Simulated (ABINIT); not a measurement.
# The band structure of WN₂

WN₂ (space group P6̄m2, No. 187), a = 2.916 Å and c = 3.901 Å. The plot shows bands taken from an LDA calculation by ABINIT (a plane-wave cutoff of 980 eV). Dots are the computed points. Zero is the top of the valence band.

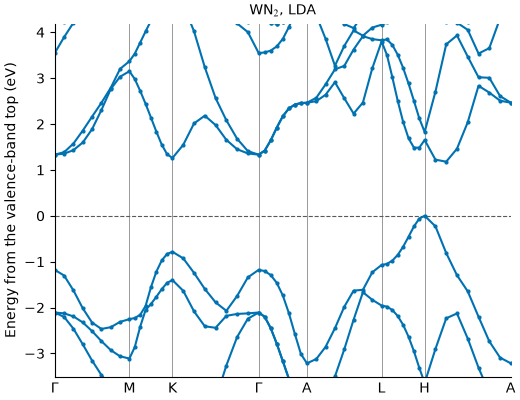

Along this path the valence-band top lies at H and the conduction-band bottom between H and A (about 25 % of the way from H). That makes an indirect gap of 1.18 eV. Vertical transitions start at 1.45 eV, between H and A (about 12 % of the way from H). Gaps from LDA tend to fall short of measured ones, often by a third or more. The run leaves out spin–orbit coupling, which for W splits and shifts bands noticeably. The structure is taken as given: this run doesn't tell whether it is the form that the compound takes at room conditions.

Measured cost of this study's runs, whether or not they are used above (ABINIT, LDA, WN2, 3 atoms, cutoff 36 Ha), all on 4 MPI ranks of Arm Neoverse V1, shared host:

| run | k-mesh | wall time |
| --- | --- | --- |
| SCF | 9×9×6 | 17 s |
| bands | – | 13 s |

Each time is that of one step. Some steps read the files of earlier runs, which need not all be listed here.
